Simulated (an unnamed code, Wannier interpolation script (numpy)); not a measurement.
# HgPt: Hall response under strain

Aim: follow the Hall conductivities of HgPt as the cell is strained.

Main program and level: unnamed code; PBE, plane waves, spinors with spin–orbit coupling; Wannier interpolation.

## 1. Starting point

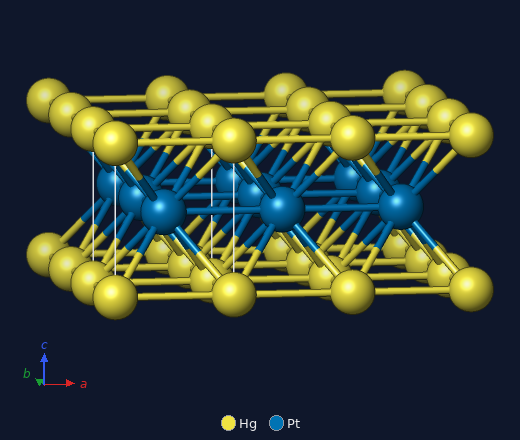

The cell as given, slightly off an axis (mercury yellow, platinum blue). 3×3×1 cells are drawn. Some periodic images of atoms are drawn too.

The cell is taken from the Crystallography Open Database. 

## 2. SCF on spinors, the unnamed code

Without spin–orbit coupling the spin Hall conductivity of a non-magnetic crystal vanishes, so the run uses two-component states. It also sets the energy scale for the windows of the Wannier step. A path through the zone is solved too, as a test for the model.

Contents of input.yaml:

```yaml
crystal:
  lattice:
    - [2.971, 0.0, 0.0]
    - [0.0, 2.971, 0.0]
    - [0.0, 0.0, 3.825]
  atoms:
    - { symbol: Hg, position: [0.0, 0.0, 0.0] }
    - { symbol: Pt, position: [0.5, 0.5, 0.5] }
kpoints:
  mp_grid: { grid: [7, 7, 6] }
  band_path:
    path:
      - [0.0, 0.0, 0.0]
      - [0.0, 0.5, 0.0]
      - [0.5, 0.5, 0.0]
      - [0.0, 0.0, 0.0]
      - [0.0, 0.0, 0.5]
      - [0.0, 0.5, 0.5]
    npoints: 15
scf:
  occupations: { method: fermi_dirac, width: 0.05 }
  n_extra_bands: 16
  max_iter: 120
hamiltonian:
  xc: pbe
magnetization:
  noncollinear: true
  spin_orbit: true
output:
  write_bands: true
  eigenvalues: true
checkpoint:
  write: ck
```

On the command line:

```sh
dft run input.yaml --threads 2 --pin off --max-ram 5120MiB --backend cpu --events-out ev --progress --plain --runs-dir out
```

Numbers of over 12 decimals in the logs are rounded to 6 here.

Log:

```text
scf.n_extra_bands = 16 over 38 filled bands (N_el = 38.0): the run solves 54 bands
Engine: dft, aarch64-unknown-linux-gnu
Pseudopotentials: kind: paw_fr
Pseudopotential: Hg, paw_fr, valence charge 20, recommended cutoff 420 eV (normal), Hg.paw#standard-fr
Pseudopotential: Pt, paw_fr, valence charge 18, recommended cutoff 420 eV (normal), Pt.paw#standard-fr
Functional definition: PBE
[...]
k-point 0: bands = [... 34 lower, 20.1306, 20.1306, 20.9433, 20.9433, 22.6910, 22.6910, 28.2525, 28.2525, ... 12 higher]
  k-point 1: bands = [... 34 lower, 19.9620, 19.9620, 20.7668, 20.7668, 21.2076, 21.2076, 29.2749, 29.2749, ... 12 higher]
  k-point 2: bands = [... 34 lower, 19.5540, 19.5540, 19.8748, 19.8748, 20.5333, 20.5333, 31.3806, 31.3806, ... 12 higher]
  k-point 39: bands = [... 34 lower, 20.9985, 20.9985, 23.2311, 23.2311, 24.7853, 24.7853, 26.3796, 26.3796, ... 12 higher]
[key lines of the parts left out:]
SCF converged after 7 iterations
Magnetization: |M| = 0.0000 μB,  M = (+0.0000, +0.0000, +0.0000) μB
Free energy (F): -26411.572123 eV
Fermi energy:    21.594526 eV
```

Elapsed: 14 s, on 2 threads of Arm Neoverse V1, shared host; peak memory 0.46 GiB; 27 s of CPU time.

Read from the output:

| Quantity | Value |
| --- | --- |
| Fermi energy | 21.59 eV |

The run, held to time reversal, converged; its Fermi energy lies at 21.59 eV on this program's zero.

## 3. The Wannier set

Hall sums need up to millions of k-points, far too many to solve directly. Wannier functions carry the Hamiltonian from a coarse mesh to any point. States in the frozen window are kept exactly on the mesh, and the wide outer window gives the s and p orbitals states to project on.

Trial orbitals: Hg 6s, Hg 6p, Hg 5d, Pt 6s, Pt 6p and Pt 5d (36 spinor functions). The windows are counted from the Fermi energy of the run before: outer to 37.8 eV above it, frozen to 3.0 eV.

input.yaml, the sections that differ from step 2:

```yaml
kpoints:
  mp_grid: { grid: [7, 7, 6] }
checkpoint:
  read: ck
output:
  wannier:
    kmesh: [5, 5, 4]
    projections:
      - { species: Hg, l: s, shell: 6 }
      - { species: Hg, l: p, shell: 6 }
      - { species: Hg, l: d, shell: 5 }
      - { species: Pt, l: s, shell: 6 }
      - { species: Pt, l: p, shell: 6 }
      - { species: Pt, l: d, shell: 5 }
    seedname: w
    disentanglement: { window: [10.64, 59.4], frozen_window: [10.64, 24.59] }
# crystal, scf, hamiltonian, magnetization: as in step 2
```

Log:

```text
Hg: the file doesn't list 6p, so it is added from the neutral free atom; the dataset's partial waves leave at most 1.8e-3 of an orbital's norm unspanned inside its sphere
Pt: the file doesn't list 6p, so it is added from the neutral free atom; the dataset's partial waves leave at most 1.5e-2 of an orbital's norm unspanned inside its sphere
[...]
Crystal: 2 atoms, lattice volume = 33.763 Å³
[...]
k-point 0: bands = [... 34 lower, 20.1305, 20.1305, 20.9432, 20.9432, 22.6909, 22.6909, 28.2525, 28.2525, ... 12 higher]
  k-point 1: bands = [... 34 lower, 19.9619, 19.9619, 20.7667, 20.7667, 21.2075, 21.2075, 29.2749, 29.2749, ... 12 higher]
  k-point 2: bands = [... 34 lower, 19.5539, 19.5539, 19.8747, 19.8747, 20.5332, 20.5332, 31.3806, 31.3806, ... 12 higher]
  k-point 39: bands = [... 34 lower, 20.9984, 20.9984, 23.2311, 23.2311, 24.7853, 24.7853, 26.3796, 26.3796, ... 12 higher]
[key lines of the parts left out:]
SCF converged after 3 iterations
Magnetization: |M| = 0.0000 μB,  M = (+0.0000, +0.0000, +0.0000) μB
Free energy (F): -26411.572123 eV
Fermi energy:    21.594475 eV
```

Wall time 41 s (2 threads); peak memory 0.81 GiB.

The run wrote the overlaps, projections and energies for the next step.

## 4. Berry-phase sums

The spin Berry curvature peaks sharply where spin–orbit coupling splits states near the Fermi energy, so the sum is repeated on finer meshes, and a temperature smooths the occupation step.

A script picks the subspace from the projections, lowers the spread by a short descent, and takes spin and orbital operators from the orthonormalised projections. Pairs of states closer than 0.02 eV are damped in the spin and orbital sums (the key broadening serves the optics alone). Meshes are rounded to multiples of the Wannier mesh, and the results are averaged over the point group, which imposes its zeros and equalities. The tops of the windows are set anew from the energies on the Wannier mesh. 

Contents of berry.in:

```
seed = w
model = projections
fermi_energy = 21.59453
temperature = 300
threads = 2
electrons = 22
meshes = 15 15 12  35 35 28  50 50 40
reduce_mesh = true
outer_window = 10.64 59.03
frozen_window = 10.64 24.59
subspace_iterations = 15
spread_steps = 150
start = atomic
broadening = 0.1
bands_file = bands.tsv
path = 0 0 0  0 0.5 0  0.5 0.5 0  0 0 0  0 0 0.5  0 0.5 0.5
check_window = 1.5
```

On the command line:

```sh
python berry.py berry.in
```

Log:

```text
Wannier interpolation of Berry-phase quantities

 bands 90, functions 36, k-points 100 (5 5 4), neighbours 6
 states in the outer window: 64 to 72; frozen: 22 to 24
 subspace: Omega_I = 27.8896 A^2 after 15 iterations; least singular value of the projections 1.04e-01; spread descent 150 steps; share on the trial orbitals 0.9897
 total spread 34.8142 A^2
   n      centre (A)                     spread (A^2)
   1    0.6743    0.0089    0.0011     1.0157
   2   -0.0108    0.6747   -0.0007     1.0138
   3   -0.0001   -0.0013    0.6823     1.0448
   4   -0.0013    0.0006    0.6828     1.0385
   5   -0.6747   -0.0091    0.0014     1.0143
   6    0.6744    0.0108    0.0014     1.0152
[...]
sums are averaged over 32 operations of the point group (16 with time reversal)
 Fermi level of the model for 22 electrons at 300 K: 21.4711 eV (-123 meV from the typed one)

 bands on the path within 1.5 eV of the Fermi level: miss against the run's own, r.m.s. 14.9 meV, largest 84 meV (544 levels)
 model ready after 32 s

 anomalous Hall conductivity at the Fermi level (S/cm)
   mesh            T = 0: yz          zx          xy    |  T: yz          zx          xy       seconds   points summed
   15   15   12          0.0         0.0         0.0  |         0.0         0.0         0.0       6.2      2700
   35   35   28          0.0         0.0         0.0  |         0.0         0.0         0.0       7.8      4000
   50   50   40          0.0         0.0         0.0  |         0.0         0.0         0.0      18.7     12600
 mesh 15 15 12: spin Hall z:xy x:yz y:zx     527.7     723.7     655.8; orbital    -673.3    -856.6     -73.2; Nernst   0.000   0.000   0.000
 mesh 35 35 28: spin Hall z:xy x:yz y:zx     541.1     714.7     626.1; orbital    -663.0    -830.9     -93.1; Nernst   0.000   0.000   0.000
 mesh 50 50 40: spin Hall z:xy x:yz y:zx     478.1     705.4     694.4; orbital    -603.8    -835.8     -24.4; Nernst   0.000   0.000   0.000
 largest part removed by the averaging on the shifted mesh 15 15 12 (noise of model and mesh): ahc 15, shc 34, ohc 48

 at the Fermi level, T = 300 K: states below 21.999, density of states 0.489 /eV a cell
[...]
plasma energies xx yy zz (eV):    5.895    5.895    7.904
[...]
spin Hall conductivity ((hbar/e) S/cm); rows current, columns field
   x         0.0        0.0        0.0
             0.0        0.0      705.4
             0.0     -694.4        0.0
   y         0.0        0.0     -705.4
             0.0        0.0        0.0
           694.4        0.0        0.0
   z         0.0      478.1        0.0
          -478.1        0.0        0.0
             0.0        0.0        0.0
 orbital (atom-centred) Hall conductivity ((hbar/e) S/cm); rows current, columns field
   x         0.0        0.0        0.0
             0.0        0.0     -835.8
             0.0       24.4        0.0
   y         0.0        0.0      835.8
             0.0        0.0        0.0
           -24.4        0.0        0.0
   z         0.0     -603.8        0.0
           603.8        0.0        0.0
             0.0        0.0        0.0
[...]
done after 64 s
```

The job ended after 65 s (2 threads; peak memory 0.43 GiB).

Counting electrons on the dense mesh moves the Fermi energy by -123 meV from the typed one; the mesh and smearing of the self-consistent run and the miss of the model all enter. All sums of the script use the moved value.

The model follows the run's bands within 1.5 eV of the Fermi energy to 15 meV r.m.s. and 84 meV at worst, inside the 50 and 400 meV that were set as limits.

On the meshes from coarse to fine the spin Hall component z:xy at 300 K reads 528, 541 and 478 (hbar/e) S/cm. The last step changes it by about 13 %, so the sum is not converged.

T = 300 K, mesh [50, 50, 40]. The spin Hall conductivity by shift of the Fermi energy, zero at the neutral filling; values in (hbar/e) S/cm:

```csv
shift of the Fermi energy (eV),z:xy,x:yz,y:zx
-1.50,-40.1,1296,774
-1.25,378,1772,1459
-1.00,648,1386,1305
-0.75,702,1119,1051
-0.50,651,967,839
-0.25,600,822,730
0.00,478,705,694
0.25,512,617,523
0.50,465,548,489
0.75,421,491,426
1.00,363,430,420
1.25,314,396,461
1.50,292,366,463
```

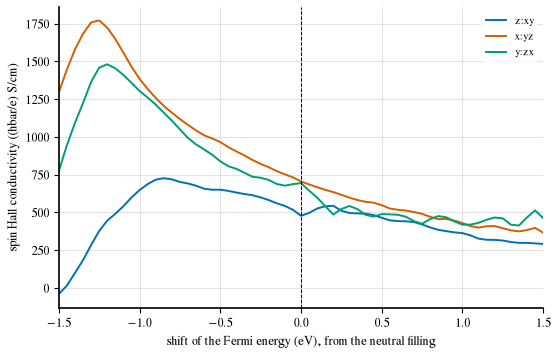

Spin Hall conductivity, plotted against shift of the Fermi energy.

## 5. The state with spin–orbit coupling, the unnamed code

The cell is changed (axial strain +0.080, counted from the unstrained cell), and the chain is run anew.

The cell differs from the one that the last finished run ended in (a 2.971 → 2.859 Å, b 2.971 → 2.859 Å, c 3.825 → 4.131 Å).

input.yaml, the sections that differ from step 3:

```yaml
crystal:
  lattice:
    - [2.85884608, 0.0, 0.0]
    - [0.0, 2.85884608, 0.0]
    - [0.0, 0.0, 4.131]
  atoms:
    - { symbol: Hg, position: [0.0, 0.0, 0.0] }
    - { symbol: Pt, position: [0.5, 0.5, 0.5] }
kpoints:
  mp_grid: { grid: [7, 7, 5] }
  band_path:
    path:
      - [0.0, 0.0, 0.0]
      - [0.0, 0.5, 0.0]
      - [0.5, 0.5, 0.0]
      - [0.0, 0.0, 0.0]
      - [0.0, 0.0, 0.5]
      - [0.0, 0.5, 0.5]
    npoints: 15
output:
  write_bands: true
  eigenvalues: true
checkpoint:
  write: ck
# scf, hamiltonian, magnetization: as in step 3
```

On the command line:

```sh
dft run input.yaml --threads 2 --pin off --max-ram 5120MiB --backend cpu --events-out ev --progress --plain --runs-dir out
```

Log:

```text
[...]
Crystal: 2 atoms, lattice volume = 33.763 Å³
Basis set: ecut = 420 eV, 673 PW (Γ)
Bands: 54, of which v1, the nominal top of the filled ones, is band 38 counted from 1 (37 counted from 0)
Symmetry: 16 space group operations + 16 with time reversal
[...]
k-points: 30 of 245
Projection manifold: j_resolved (fully-relativistic pseudo-atomic orbitals)
[...]
k-point 0: bands = [... 34 lower, 20.3170, 20.3170, 21.1607, 21.1607, 21.3605, 21.3605, 26.5051, 26.5051, ... 12 higher]
  k-point 1: bands = [... 34 lower, 20.1154, 20.1154, 20.1611, 20.1611, 21.0404, 21.0404, 29.0306, 29.0306, ... 12 higher]
  k-point 2: bands = [... 34 lower, 19.5980, 19.5980, 19.7463, 19.7463, 20.9114, 20.9114, 32.6371, 32.6371, ... 12 higher]
  k-point 29: bands = [... 34 lower, 21.3811, 21.3811, 23.4127, 23.4127, 24.8722, 24.8722, 26.0882, 26.0882, ... 12 higher]
[key lines of the parts left out:]
SCF converged after 9 iterations
Magnetization: |M| = 0.0000 μB,  M = (+0.0000, +0.0000, +0.0000) μB
Free energy (F): -26411.503690 eV
Fermi energy:    21.325227 eV
```

The job ended after 12 s (2 threads; peak memory 0.45 GiB; 25 s of CPU time).

Numbers from this step:

```yaml
fermi_energy: 21.33 eV
```

The run, held to time reversal, converged; its Fermi energy lies at 21.33 eV on this program's zero.

## 6. Overlaps and projections

The Wannier step is made anew for this run.

Trial orbitals: Hg 6s, Hg 6p, Hg 5d, Pt 6s, Pt 6p and Pt 5d (36 spinor functions). The windows are counted from the Fermi energy of the run before: outer to 37.8 eV above it, frozen to 3.0 eV.

input.yaml, the sections that differ from step 5:

```yaml
kpoints:
  mp_grid: { grid: [7, 7, 5] }
checkpoint:
  read: ck
output:
  wannier:
    kmesh: [5, 5, 4]
    projections:
      - { species: Hg, l: s, shell: 6 }
      - { species: Hg, l: p, shell: 6 }
      - { species: Hg, l: d, shell: 5 }
      - { species: Pt, l: s, shell: 6 }
      - { species: Pt, l: p, shell: 6 }
      - { species: Pt, l: d, shell: 5 }
    seedname: w
    disentanglement: { window: [10.57, 59.13], frozen_window: [10.57, 24.33] }
# crystal, scf, hamiltonian, magnetization: as in step 5
```

Log:

```text
[...]
Crystal: 2 atoms, lattice volume = 33.763 Å³
Basis set: ecut = 420 eV, 673 PW (Γ)
Bands: 54, of which v1, the nominal top of the filled ones, is band 38 counted from 1 (37 counted from 0)
Symmetry: 16 space group operations + 16 with time reversal
[...]
k-points: 30 of 245
Projection manifold: j_resolved (fully-relativistic pseudo-atomic orbitals)
[...]
k-point 0: bands = [... 34 lower, 20.3170, 20.3170, 21.1607, 21.1607, 21.3605, 21.3605, 26.5051, 26.5051, ... 12 higher]
  k-point 1: bands = [... 34 lower, 20.1154, 20.1154, 20.1611, 20.1611, 21.0404, 21.0404, 29.0306, 29.0306, ... 12 higher]
  k-point 2: bands = [... 34 lower, 19.5980, 19.5980, 19.7462, 19.7462, 20.9114, 20.9114, 32.6371, 32.6371, ... 12 higher]
  k-point 29: bands = [... 34 lower, 21.3811, 21.3811, 23.4127, 23.4127, 24.8722, 24.8722, 26.0882, 26.0882, ... 12 higher]
[key lines of the parts left out:]
SCF converged after 3 iterations
Magnetization: |M| = 0.0000 μB,  M = (+0.0000, +0.0000, +0.0000) μB
Free energy (F): -26411.503690 eV
Fermi energy:    21.325222 eV
```

Run time: 40 s. Hardware: 2 threads; peak memory 0.81 GiB.

The run wrote the overlaps, projections and energies for the next step.

## 7. Sums over the zone

The script again builds its own model from the overlaps and sums it.

Contents of berry.in:

```
seed = w
model = projections
fermi_energy = 21.32523
temperature = 300
threads = 2
electrons = 22
meshes = 15 15 12  35 35 28  50 50 40
reduce_mesh = true
outer_window = 10.57 58.03
frozen_window = 10.57 24.33
subspace_iterations = 15
spread_steps = 150
start = atomic
l_leaves_out = 2 5  # p shells of the metals
broadening = 0.1
bands_file = bands.tsv
path = 0 0 0  0 0.5 0  0.5 0.5 0  0 0 0  0 0 0.5  0 0.5 0.5
check_window = 1.5
```

On the command line:

```sh
python berry.py berry.in
```

Log:

```text
Wannier interpolation of Berry-phase quantities

 bands 90, functions 36, k-points 100 (5 5 4), neighbours 6
 states in the outer window: 60 to 72; frozen: 22 to 26
 subspace: Omega_I = 28.5774 A^2 after 15 iterations; least singular value of the projections 9.97e-02; spread descent 150 steps; share on the trial orbitals 0.9910
 total spread 36.2248 A^2
   n      centre (A)                     spread (A^2)
   1    0.0659    0.6421   -0.0029     1.0749
   2   -0.1051    0.6177    0.0011     1.0592
   3    0.0096    0.0050    0.6614     1.0656
   4   -0.0023   -0.0027    0.6640     1.0748
   5   -0.6733    0.0361    0.0093     1.0923
   6    0.6501    0.1565    0.0063     1.0900
[...]
sums are averaged over 32 operations of the point group (16 with time reversal)
 Fermi level of the model for 22 electrons at 300 K: 21.4012 eV (+76 meV from the typed one)

 bands on the path within 1.5 eV of the Fermi level: miss against the run's own, r.m.s. 21.8 meV, largest 102 meV (661 levels)
 model ready after 30 s

 anomalous Hall conductivity at the Fermi level (S/cm)
   mesh            T = 0: yz          zx          xy    |  T: yz          zx          xy       seconds   points summed
   15   15   12          0.0         0.0         0.0  |         0.0         0.0         0.0       6.4      2700
   35   35   28          0.0         0.0         0.0  |         0.0         0.0         0.0       7.8      4000
   50   50   40          0.0         0.0         0.0  |         0.0         0.0         0.0      18.4     12600
 mesh 15 15 12: spin Hall z:xy x:yz y:zx     559.5     833.5     774.3; orbital     419.2     626.9     863.8; Nernst   0.000   0.000   0.000
 mesh 35 35 28: spin Hall z:xy x:yz y:zx     594.5     776.6     717.0; orbital     413.8     623.9     847.1; Nernst   0.000   0.000   0.000
 mesh 50 50 40: spin Hall z:xy x:yz y:zx     582.7     770.7     713.5; orbital     410.6     630.4     847.7; Nernst   0.000   0.000   0.000
 largest part removed by the averaging on the shifted mesh 15 15 12 (noise of model and mesh): ahc 4, shc 64, ohc 30

 at the Fermi level, T = 300 K: states below 22.001, density of states 0.701 /eV a cell
[...]
plasma energies xx yy zz (eV):    6.148    6.148    8.019
[...]
spin Hall conductivity ((hbar/e) S/cm); rows current, columns field
   x         0.0        0.0        0.0
             0.0        0.0      770.7
             0.0     -713.5        0.0
   y         0.0        0.0     -770.7
             0.0        0.0        0.0
           713.5        0.0        0.0
   z         0.0      582.7        0.0
          -582.7        0.0        0.0
             0.0        0.0        0.0
 orbital (atom-centred) Hall conductivity ((hbar/e) S/cm); rows current, columns field
   x         0.0        0.0        0.0
             0.0        0.0      630.4
             0.0     -847.7        0.0
   y         0.0        0.0     -630.4
             0.0        0.0        0.0
           847.7        0.0        0.0
   z         0.0      410.6        0.0
          -410.6        0.0        0.0
             0.0        0.0        0.0
[...]
done after 63 s
```

Wall time 63 s (2 threads); peak memory 0.47 GiB.

Counting electrons on the dense mesh moves the Fermi energy by +76 meV from the typed one; the mesh and smearing of the self-consistent run and the miss of the model all enter. All sums of the script use the moved value.

The model follows the run's bands within 1.5 eV of the Fermi energy to 22 meV r.m.s. and 102 meV at worst, inside the 50 and 400 meV that were set as limits.

On the meshes from coarse to fine the spin Hall component z:xy at 300 K reads 560, 594 and 583 (hbar/e) S/cm. The last step changes it by about 2 %, so at the Fermi energy the sum has settled for this model.

## 8. The state with spin–orbit coupling, the unnamed code

The cell is changed (axial strain -0.040, counted from the unstrained cell), and the chain is run anew.

The cell differs from the one that the last finished run ended in (a 2.859 → 3.032 Å, b 2.859 → 3.032 Å, c 4.131 → 3.672 Å).

input.yaml, the sections that differ from step 6:

```yaml
crystal:
  lattice:
    - [3.03226418, 0.0, 0.0]
    - [0.0, 3.03226418, 0.0]
    - [0.0, 0.0, 3.672]
  atoms:
    - { symbol: Hg, position: [0.0, 0.0, 0.0] }
    - { symbol: Pt, position: [0.5, 0.5, 0.5] }
kpoints:
  mp_grid: { grid: [7, 7, 6] }
  band_path:
    path:
      - [0.0, 0.0, 0.0]
      - [0.0, 0.5, 0.0]
      - [0.5, 0.5, 0.0]
      - [0.0, 0.0, 0.0]
      - [0.0, 0.0, 0.5]
      - [0.0, 0.5, 0.5]
    npoints: 15
output:
  write_bands: true
  eigenvalues: true
checkpoint:
  write: ck
# scf, hamiltonian, magnetization: as in step 6
```

On the command line:

```sh
dft run input.yaml --threads 2 --pin off --max-ram 5120MiB --backend cpu --events-out ev --progress --plain --runs-dir out
```

Log:

```text
[...]
Crystal: 2 atoms, lattice volume = 33.763 Å³
Basis set: ecut = 420 eV, 629 PW (Γ)
Bands: 54, of which v1, the nominal top of the filled ones, is band 38 counted from 1 (37 counted from 0)
Symmetry: 16 space group operations + 16 with time reversal
[...]
k-points: 40 of 294
Projection manifold: j_resolved (fully-relativistic pseudo-atomic orbitals)
[...]
k-point 0: bands = [... 34 lower, 20.0277, 20.0277, 20.8562, 20.8562, 23.4787, 23.4787, 28.4295, 28.4295, ... 12 higher]
  k-point 1: bands = [... 34 lower, 19.8457, 19.8457, 20.6251, 20.6251, 21.8355, 21.8355, 28.9155, 28.9155, ... 12 higher]
  k-point 2: bands = [... 34 lower, 19.3970, 19.3970, 20.1463, 20.1463, 20.3227, 20.3227, 31.0751, 31.0751, ... 12 higher]
  k-point 39: bands = [... 34 lower, 20.7850, 20.7850, 23.0472, 23.0472, 24.6874, 24.6874, 26.4013, 26.4013, ... 12 higher]
[key lines of the parts left out:]
SCF converged after 8 iterations
Magnetization: |M| = 0.0000 μB,  M = (+0.0000, +0.0000, +0.0000) μB
Free energy (F): -26411.545946 eV
Fermi energy:    21.692988 eV
```

It took 15 s on 2 threads; peak memory 0.47 GiB.

Read from the output:

```yaml
fermi_energy: 21.69 eV
```

The run, held to time reversal, converged; its Fermi energy lies at 21.69 eV on this program's zero.

[end of part 1 of 2]

[Logs and program files are shortened in this print: banners, set-up blocks, solver, clock and traceback lines can be left out without a mark of their own.]

[Logs are printed without paths, hosts, clocks, repeated set-up lines and the standing remarks that a program may print on its own settings, such as how far it seeks lower states.]

[Hosts, paths, dates, database ids (printed as entryN), source tags and the programs' standing remarks are cut or masked in the printed files.]

[Where a cell is said to come from a database of computed structures, the database is the Materials Project.]

[Lattice constants of own cells that a recipe calls measured were typed without a cited source.]
